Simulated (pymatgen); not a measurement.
# What a change of the lattice constants does to the lines of SiO₂

SiO₂ in the orthorhombic space group I2₁2₁2₁, with a = 4.115 Å, b = 4.420 Å and c = 15.572 Å. Kinematic patterns for Cu Kα radiation (1.5418 Å), computed for this cell and for copies with all axes scaled by −2.0 % and +2.0 %.

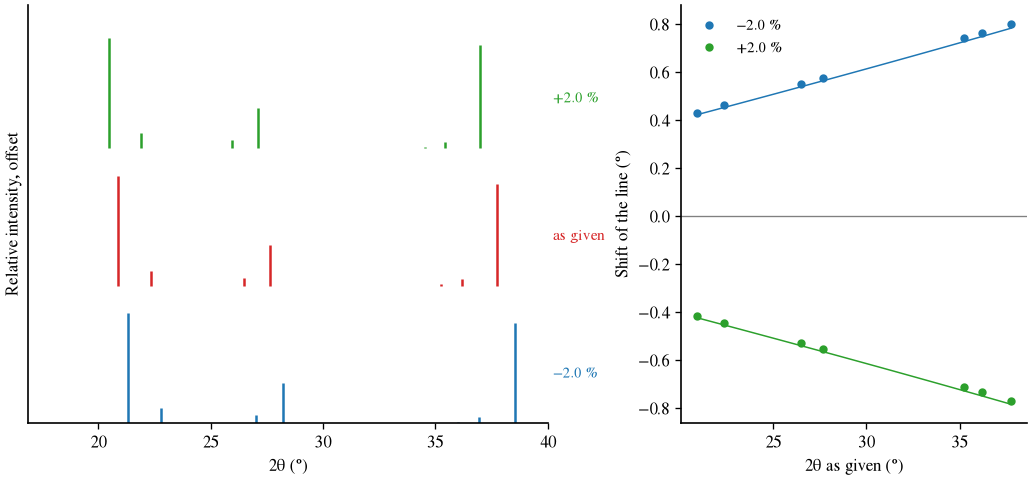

When every axis shrinks by 2.0 %, (011) at 20.89° moves by 0.43° and (114) at 37.76° by 0.80°. Differentiating Bragg's law gives Δ(2θ) = −2 tan θ · Δd/d (the curves on the right), so the same strain shifts lines at high angles most. That's why lattice constants are best taken from them. This is not the usual form of SiO₂, which has the space group P3₁21.

Measured cost of the runs behind these results (pymatgen, X-ray powder pattern, SiO2): 3 runs, 2.2 to 2.4 s each, on 1 thread of Arm Neoverse N1, shared host.
